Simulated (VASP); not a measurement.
# A VASP study of SrTiO3 (PBE): structure first, properties next

What structure does SrTiO3 take at this level, and what are its properties? The steps: relaxing cell and atoms (PBE), second relaxation, single point with fields (PBE), band structure (PBE), density of states (PBE), vibrations at Γ (PBE) and dielectric tensor and Born charges (PBE). The start is a cell from a database of measured crystal structures.

Method: PBE; plane waves and PAW (Sr_sv, Ti_sv, O), in VASP 6.6.1.

## (1) The starting structure

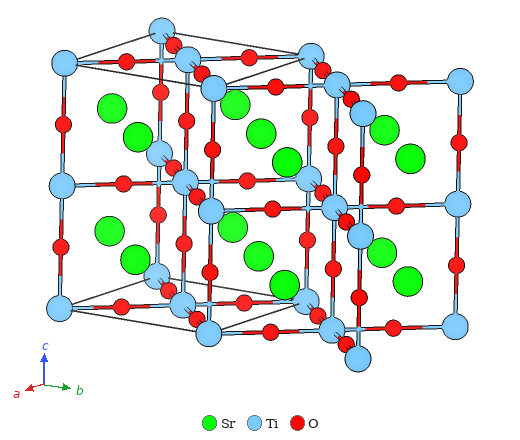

Start, viewed from a free direction; strontium green, titanium blue, oxygen red. 1×2×1 cells are drawn. This picture shows the conventional cell, with its axes. Some periodic images of atoms are drawn too.

Coordinates:

```xyz
10
Lattice="-2.7555 2.7555 3.8980 2.7555 -2.7555 3.8980 2.7555 2.7555 -3.8980" Properties=species:S:1:pos:R:3 pbc="T T T"
Sr    0.0000    2.7555    1.9490
Sr    2.7555    0.0000    1.9490
Ti    0.0000    0.0000    0.0000
Ti    0.0000    0.0000    3.8980
O     0.0000    0.0000    1.9490
O     0.0000    0.0000    5.8470
O     1.3507    4.1062    0.0000
O     1.4048    1.3507    0.0000
O     1.4048   -1.3507    3.8980
O     1.3507    1.4048    3.8980
```

## (2) Relaxing cell and atoms (PBE)

The start need not lie at this functional's minimum. ISIF = 3 frees volume, shape and positions, and EDIFFG sets the threshold on forces and stress at which the search stops. PBE, the usual starting point, adds the gradient of the density.

Input file INCAR:

```
SYSTEM = SrTiO3
PREC = Accurate
ENCUT = 520
EDIFF = 1E-06
NELM = 100
ISMEAR = 0
SIGMA = 0.05
LREAL = .FALSE.
ALGO = Normal
GGA = PE
NBANDS = 50
LASPH = .TRUE.
LORBIT = 11
LWAVE = .FALSE.
LCHARG = .FALSE.
KPAR = 8
IBRION = 2
NSW = 60
ISIF = 3
EDIFFG = -0.01
```

Input file POSCAR:

```
SrTiO3
1.0
   -2.7555000000      2.7555000000      3.8980000000
    2.7555000000     -2.7555000000      3.8980000000
    2.7555000000      2.7555000000     -3.8980000000
Sr Ti O
2 2 6
Direct
    0.7500000000      0.2500000000      0.5000000000
    0.2500000000      0.7500000000      0.5000000000
    0.0000000000      0.0000000000      0.0000000000
    0.5000000000      0.5000000000      0.0000000000
    0.2500000000      0.2500000000      0.0000000000
    0.7500000000      0.7500000000      0.0000000000
    0.7451000000      0.2451000000      0.9902000000
    0.2451000000      0.2549000000      0.5000000000
    0.2549000000      0.7549000000      0.0098000000
    0.7549000000      0.7451000000      0.5000000000
```

Input file KPOINTS:

```
Automatic mesh
0
Gamma
6 6 6
0 0 0
```

PAW data sets: Sr_sv, Ti_sv and O (PBE family, release 64).

Command:

```
$ mpirun -np 8 vasp_std
```

Output:

```text
[banner, memory and clock lines left out]
running    8 mpi-ranks, on    1 nodes
 distrk:  each k-point on    1 cores,    8 groups
 distr:  one band on    1 cores,    1 groups

 POSCAR found type information on POSCAR SrTiO
 POSCAR found :  3 types and      10 ions
|                                                                             |
|           W    W    AA    RRRRR   N    N  II  N    N   GGGG   !!!           |
|           W    W   A  A   R    R  NN   N  II  NN   N  G    G  !!!           |
|           W    W  A    A  R    R  N N  N  II  N N  N  G       !!!           |
|           W WW W  AAAAAA  RRRRR   N  N N  II  N  N N  G  GGG   !            |
|           WW  WW  A    A  R   R   N   NN  II  N   NN  G    G                |
|           W    W  A    A  R    R  N    N  II  N    N   GGGG   !!!           |
|                                                                             |
|     For optimal performance we recommend to set                             |
|       NCORE = 2 up to number-of-cores-per-socket                            |
|     NCORE specifies how many cores store one orbital (NPAR=cpu/NCORE).      |
|     This setting can greatly improve the performance of VASP for DFT.       |
|     The default, NCORE=1 might be grossly inefficient on modern             |
|     multi-core architectures or massively parallel machines. Do your        |
|     Unfortunately you need to use the default for GW and RPA                |
|     calculations (for HF NCORE is supported but not extensively tested      |
|     yet).                                                                   |
|                                                                             |

 LDA part: xc-table for (Slater+PW92), standard interpolation
 POSCAR, INCAR and KPOINTS ok, starting setup
 FFT: planning ... GRIDC
 FFT: planning ... GRID_SOFT
 FFT: planning ... GRID
 WAVECAR not read
 entering main loop
       N       E                     dE             d eps       ncg     rms          rms(c)
DAV:   1     0.100386016155E+04    0.10039E+04   -0.40426E+04  3000   0.176E+03
DAV:   2     0.500203401284E+02   -0.95384E+03   -0.89609E+03  3306   0.511E+02
DAV:   3    -0.932581569063E+02   -0.14328E+03   -0.14107E+03  3966   0.189E+02
DAV:   4    -0.100325722433E+03   -0.70676E+01   -0.70540E+01  4432   0.418E+01
DAV:   5    -0.100646237401E+03   -0.32051E+00   -0.32028E+00  4352   0.702E+00    0.380E+01
DAV:   6    -0.796884833595E+02    0.20958E+02   -0.11157E+02  4338   0.728E+01    0.220E+01
DAV:   7    -0.802311756082E+02   -0.54269E+00   -0.18185E+01  3998   0.239E+01    0.156E+01
DAV:   8    -0.802692187075E+02   -0.38043E-01   -0.30638E+00  4150   0.142E+01    0.384E+00
DAV:   9    -0.801345538827E+02    0.13466E+00   -0.73879E-01  4122   0.703E+00    0.131E+00
DAV:  10    -0.801508312547E+02   -0.16277E-01   -0.28938E-01  3674   0.265E+00    0.126E+00
DAV:  11    -0.801287936974E+02    0.22038E-01   -0.82007E-02  4192   0.211E+00    0.190E-01
DAV:  12    -0.801292525157E+02   -0.45882E-03   -0.86417E-03  4208   0.464E-01    0.114E-01
DAV:  13    -0.801292012576E+02    0.51258E-04   -0.57975E-04  4734   0.202E-01    0.578E-02
DAV:  14    -0.801292839881E+02   -0.82730E-04   -0.28116E-04  3990   0.973E-02    0.532E-02
DAV:  15    -0.801292553088E+02    0.28679E-04   -0.82582E-05  4798   0.709E-02    0.153E-02
DAV:  16    -0.801292561110E+02   -0.80216E-06   -0.28427E-05  3884   0.240E-02    0.563E-03
DAV:  17    -0.801292557917E+02    0.31930E-06   -0.32643E-06  2926   0.150E-02
   1 F= -.80129256E+02 E0= -.80129256E+02  d E =-.801293E+02
 curvature:   0.00 expect dE= 0.000E+00 dE for cont linesearch  0.000E+00
 trial: gam= 0.00000 g(F)=  0.442E-04 g(S)=  0.296E+00 ort = 0.000E+00 (trialstep = 0.100E+01)
 search vector abs. value=  0.297E+00
 bond charge predicted
       N       E                     dE             d eps       ncg     rms          rms(c)
DAV:   1    -0.822452754188E+02   -0.21160E+01   -0.61962E+01  3480   0.590E+01    0.128E+01
DAV:   2    -0.804765865196E+02    0.17687E+01   -0.78744E+00  3848   0.184E+01    0.484E+00
DAV:   3    -0.801421419756E+02    0.33444E+00   -0.21036E+00  3458   0.641E+00    0.286E+00
DAV:   4    -0.801077534818E+02    0.34388E-01   -0.41743E-01  4776   0.364E+00    0.196E+00
DAV:   5    -0.801205255700E+02   -0.12772E-01   -0.55902E-02  4804   0.141E+00    0.153E+00
DAV:   6    -0.801397429292E+02   -0.19217E-01   -0.75553E-02  4720   0.100E+00    0.475E-01
DAV:   7    -0.801396416132E+02    0.10132E-03   -0.16087E-02  3722   0.511E-01    0.222E-01
DAV:   8    -0.801402762863E+02   -0.63467E-03   -0.11733E-03  4732   0.184E-01    0.459E-02
DAV:   9    -0.801403545827E+02   -0.78296E-04   -0.21102E-04  4362   0.643E-02    0.214E-02
DAV:  10    -0.801403574060E+02   -0.28233E-05   -0.44269E-05  5240   0.275E-02    0.754E-03
DAV:  11    -0.801403570541E+02    0.35199E-06   -0.31957E-06  2930   0.101E-02
   2 F= -.80140357E+02 E0= -.80140357E+02  d E =-.111013E-01
[... from here on, the cycles between the ionic steps are left out ...]
   3 F= -.80203734E+02 E0= -.80203734E+02  d E =-.744777E-01
   4 F= -.80203713E+02 E0= -.80203713E+02  d E =-.744568E-01
   5 F= -.80203734E+02 E0= -.80203734E+02  d E =-.218820E-04
   6 F= -.80203789E+02 E0= -.80203789E+02  d E =-.761923E-04
   7 F= -.80203898E+02 E0= -.80203898E+02  d E =-.185514E-03
   8 F= -.80204124E+02 E0= -.80204124E+02  d E =-.411253E-03
   9 F= -.80204593E+02 E0= -.80204593E+02  d E =-.880176E-03
  10 F= -.80205490E+02 E0= -.80205490E+02  d E =-.177740E-02
  11 F= -.80206081E+02 E0= -.80206081E+02  d E =-.236861E-02
  12 F= -.80206089E+02 E0= -.80206089E+02  d E =-.770444E-05
  13 F= -.80206112E+02 E0= -.80206112E+02  d E =-.303628E-04
  14 F= -.80206156E+02 E0= -.80206156E+02  d E =-.747810E-04
  15 F= -.80206243E+02 E0= -.80206243E+02  d E =-.161791E-03
  16 F= -.80206408E+02 E0= -.80206408E+02  d E =-.326571E-03
  17 F= -.80206698E+02 E0= -.80206698E+02  d E =-.616677E-03
  18 F= -.80207091E+02 E0= -.80207091E+02  d E =-.100953E-02
  19 F= -.80206788E+02 E0= -.80206788E+02  d E =-.706807E-03
  20 F= -.80207178E+02 E0= -.80207178E+02  d E =-.109716E-02
  21 F= -.80207710E+02 E0= -.80207710E+02  d E =-.531253E-03
  22 F= -.80208981E+02 E0= -.80208981E+02  d E =-.180254E-02
 curvature:  -0.38 expect dE=-0.693E-03 dE for cont linesearch -0.602E-03
 ZBRENT: increasing intervall
 opt :   1.1854  next Energy=   -80.210106 (dE=-0.293E-02)
 bond charge predicted
       N       E                     dE             d eps       ncg     rms          rms(c)
DAV:   1    -0.802140122551E+02   -0.50317E-02   -0.41763E-01  3260   0.428E+00    0.480E-01
DAV:   2    -0.802119285527E+02    0.20837E-02   -0.17793E-02  3396   0.793E-01    0.284E-01
DAV:   3    -0.802102520869E+02    0.16765E-02   -0.54225E-03  3656   0.518E-01    0.113E-01
DAV:   4    -0.802100974569E+02    0.15463E-03   -0.98810E-04  3728   0.189E-01    0.619E-02
DAV:   5    -0.802100771078E+02    0.20349E-04   -0.39372E-04  3742   0.107E-01    0.207E-02
DAV:   6    -0.802100777363E+02   -0.62848E-06   -0.39990E-05  4014   0.409E-02    0.154E-02
DAV:   7    -0.802100783729E+02   -0.63661E-06   -0.10584E-05  3924   0.228E-02    0.703E-03
DAV:   8    -0.802100784875E+02   -0.11459E-06   -0.14762E-06  1834   0.762E-03
  23 F= -.80210078E+02 E0= -.80210078E+02  d E =-.290016E-02
 curvature:  -0.72 expect dE=-0.446E-04 dE for cont linesearch -0.451E-05
 trial: gam=-0.02111 g(F)=  0.609E-06 g(S)=  0.616E-04 ort = 0.186E-03 (trialstep = 0.332E+00)
 search vector abs. value=  0.568E-04
 reached required accuracy - stopping structural energy minimisation
```

Elapsed: 4 min, on 8 MPI ranks of Intel Xeon 6975P-C (Granite Rapids), shared host; peak memory 3.3 GiB; 31 min of CPU time.

The logs omit lines about the potential files and the build; timing stands in the text.

Parts of OUTCAR (step 2):

```text
ion  position               nearest neighbor table
   1  0.750  0.250  0.500-   8 2.73   9 2.73  10 2.73   7 2.73   5 2.76   6 2.76   6 2.76   5 2.76
                             7 2.78   9 2.78   8 2.78  10 2.78   4 3.38   3 3.38   4 3.38   4 3.38
   2  0.250  0.750  0.500-   7 2.73   8 2.73  10 2.73   9 2.73   5 2.76   6 2.76   5 2.76   6 2.76
                             9 2.78   8 2.78  10 2.78   7 2.78   4 3.38   3 3.38   4 3.38   3 3.38
   3  0.000  0.000  0.000-   7 1.95   8 1.95   9 1.95  10 1.95   5 1.95   6 1.95   1 3.38   2 3.38
                             1 3.38   1 3.38   2 3.38   2 3.38   1 3.38   2 3.38
   4  0.500  0.500  0.000-   7 1.95   9 1.95  10 1.95   8 1.95   5 1.95   6 1.95   1 3.38   2 3.38
                             2 3.38   1 3.38   2 3.38   1 3.38   2 3.38   1 3.38
   5  0.250  0.250  0.000-   3 1.95   4 1.95   1 2.76   2 2.76   2 2.76   1 2.76
   6  0.750  0.750  0.000-   3 1.95   4 1.95   1 2.76   2 2.76   1 2.76   2 2.76
   7  0.745  0.245  0.990-   3 1.95   4 1.95   2 2.73   1 2.73   1 2.78   2 2.78
   8  0.245  0.255  0.500-   4 1.95   3 1.95   1 2.73   2 2.73   1 2.78   2 2.78
   9  0.255  0.755  0.010-   3 1.95   4 1.95   1 2.73   2 2.73   2 2.78   1 2.78
  10  0.755  0.745  0.500-   3 1.95   4 1.95   1 2.73   2 2.73   1 2.78   2 2.78

  LATTYP: Found a body centered tetragonal cell.
 ALAT       =     5.5110000000
 C/A-ratio  =     1.4146252949

 Subroutine GETGRP returns: Found 16 space group operations
 (whereof  8 operations were pure point group operations)

The static configuration has the point symmetry C_4h.
 The point group associated with its full space group is D_4h.

 Found     30 irreducible k-points:

   k-points           NKPTS =     30   k-points in BZ     NKDIM =     30   number of bands    NBANDS=     50

   dimension x,y,z NGX =    42 NGY =   42 NGZ =   42
   dimension x,y,z NGXF=    84 NGYF=   84 NGZF=   84

   ENCUT  =  520.0 eV  38.22 Ry    6.18 a.u.  10.25 10.25 10.25*2*pi/ulx,y,z

   NELECT =      80.0000    total number of electrons

 k-points in reciprocal lattice and weights: Automatic mesh
   0.00000000  0.00000000  0.00000000       0.005
   0.16666667  0.00000000 -0.00000000       0.037
   0.33333333  0.00000000 -0.00000000       0.037
   0.50000000 -0.00000000  0.00000000       0.019
   0.16666667  0.16666667  0.00000000       0.037
   0.33333333  0.16666667 -0.00000000       0.074
   0.50000000  0.16666667 -0.00000000       0.074
  -0.33333333  0.16666667 -0.00000000       0.074
  -0.16666667  0.16666667  0.00000000       0.019
[...]
-0.33333333 -0.33333333  0.33333333       0.009
   0.50000000  0.50000000  0.50000000       0.005

 average (electrostatic) potential at core
       1 -34.7938       2 -34.7938       3 -76.8216       4 -76.8216       5 -69.7115
       6 -69.7115       7 -69.6972       8 -69.6972       9 -69.6972      10 -69.6972

 E-fermi :   4.1206

 k-point     1 :       0.0000    0.0000    0.0000
  band No.  band energies     occupation
    ...
     36       3.5577      2.00000
     37       3.5577      2.00000
     38       3.7829      2.00000
     39       3.8758      2.00000
     40       3.8758      2.00000
     41       5.7568      0.00000
     42       5.7568      0.00000
     43       5.7668      0.00000
     44       7.8461      0.00000
     45       8.0374      0.00000
    ...

 k-point     2 :       0.1667    0.0000   -0.0000
  band No.  band energies     occupation
    ...
     36       3.3286      2.00000
     37       3.3529      2.00000
     38       3.6773      2.00000
     39       3.7007      2.00000
     40       3.7846      2.00000
     41       6.0044      0.00000
     42       6.0537      0.00000
     43       6.0667      0.00000
     44       7.9439      0.00000
     45       8.0474      0.00000
    ...

 k-point     3 :       0.3333    0.0000   -0.0000
  band No.  band energies     occupation
    ...
     36       3.0464      2.00000
     37       3.0670      2.00000
     38       3.3210      2.00000
     39       3.3601      2.00000
     40       3.5807      2.00000
     41       6.5396      0.00000
     42       6.6198      0.00000
     43       6.6329      0.00000
     44       7.6697      0.00000
     45       7.6970      0.00000
    ...

  Total        0.0398716      0.0398716      0.0979620      0.0000000      0.0000000      0.0000000
  in kB        0.5228395      0.5228395      1.2845836      0.0000000      0.0000000      0.0000000
  external PRESSURE =       0.7767542 kB  Pullay stress =       0.0000000 kB

  energy-cutoff  :      520.00
  volume of cell :      122.18
      direct lattice vectors                 reciprocal lattice vectors
    -2.781603310  2.781603310  3.947804842     0.000000000  0.179752446  0.126652664
     2.781603310 -2.781603310  3.947804842     0.179752446  0.000000000  0.126652664
     2.781603310  2.781603310 -3.947804842     0.179752446  0.179752446  0.000000000

 POSITION                                       TOTAL-FORCE (eV/Angst)
 -----------------------------------------------------------------------------------
      0.00000      2.78160      1.97390         0.000000     -0.000000      0.000000
      2.78160     -0.00000      1.97390         0.000000     -0.000000      0.000000
      2.78160     -2.78160      3.94780         0.000000     -0.000000      0.000000
      0.00000     -0.00000      3.94780        -0.000000     -0.000000      0.000000
      0.00000     -0.00000      1.97390         0.000000     -0.000000      0.000000
      0.00000     -0.00000      5.92171         0.000000     -0.000000      0.000000
      1.27888      4.06048     -0.00000        -0.001256     -0.001256      0.000000
      1.50272      1.27888     -0.00000         0.001256     -0.001256      0.000000
      1.50272     -1.27888      3.94780         0.001256      0.001256     -0.000000
      1.27888      1.50272      3.94780        -0.001256      0.001256     -0.000000
 -----------------------------------------------------------------------------------
    total drift:                               -0.000000     -0.000000      0.000000

  FREE ENERGIE OF THE ION-ELECTRON SYSTEM (eV)
  ---------------------------------------------------
  free  energy   TOTEN  =       -80.2100784875 eV

  energy  without entropy=      -80.2100784875  energy(sigma->0) =      -80.21007849

 reached required accuracy - stopping structural energy minimisation

 total charge
# of ion       s       p       d       tot
------------------------------------------
    1        1.998   5.794   0.198   7.990
    2        1.998   5.794   0.198   7.990
    3        2.222   6.297   1.725  10.243
    4        2.222   6.297   1.725  10.243
    5        1.564   3.478   0.000   5.042
    6        1.564   3.478   0.000   5.042
    7        1.564   3.480   0.000   5.044
    8        1.564   3.480   0.000   5.044
    9        1.564   3.480   0.000   5.044
   10        1.564   3.480   0.000   5.044
--------------------------------------------------
tot         17.825  45.056   3.846  66.727

[... 3 further parts left out ...]
```

CONTCAR:

```
SrTiO3
   1.00000000000000
    -2.7816033099438093    2.7816033099438089    3.9478048416936673
     2.7816033099438093   -2.7816033099438098    3.9478048416936673
     2.7816033099438093    2.7816033099438098   -3.9478048416936673
  Sr              Ti              O
     2     2     6
Direct
     0.7500000000000000    0.2500000000000000    0.5000000000000000
     0.2500000000000000    0.7500000000000000    0.5000000000000000
     0.0000000000000000    1.0000000000000000    0.0000000000000000
     0.5000000000000000    0.5000000000000000    0.0000000000000000
     0.2500000000000000    0.2500000000000000    0.0000000000000000
     0.7500000000000000    0.7500000000000000    0.0000000000000000
     0.7298819787411206    0.2298819787411206    0.9597639574822413
     0.2298819787411206    0.2701180212588793    0.5000000000000000
     0.2701180212588793    0.7701180212588794    0.0402360425177588
     0.7701180212588794    0.7298819787411206    0.5000000000000000
```

The gap is read on the k-mesh alone, so it is an upper bound where the band edges lie off the mesh. The run keeps the 16 symmetry operations of its start, so it cannot find a distortion of lower symmetry.

(Continued in part 2 of 6.)

[Lines on the potential files, build, host, timing and source positions are cut from VASP's logs without a mark.]

[Logs are printed without paths, hosts, clocks, repeated set-up lines and the standing remarks that a program may print on its own settings, such as how far it seeks lower states.]

[Hosts, paths, dates, database ids (printed as entryN), source tags and the programs' standing remarks are cut or masked in the printed files.]

[A measured line is paired with the nearest computed mode of its activity, which favours agreement.]

[In band tables of VASP the shares of atoms and orbitals are scaled to a sum of 1 inside the atoms' spheres.]
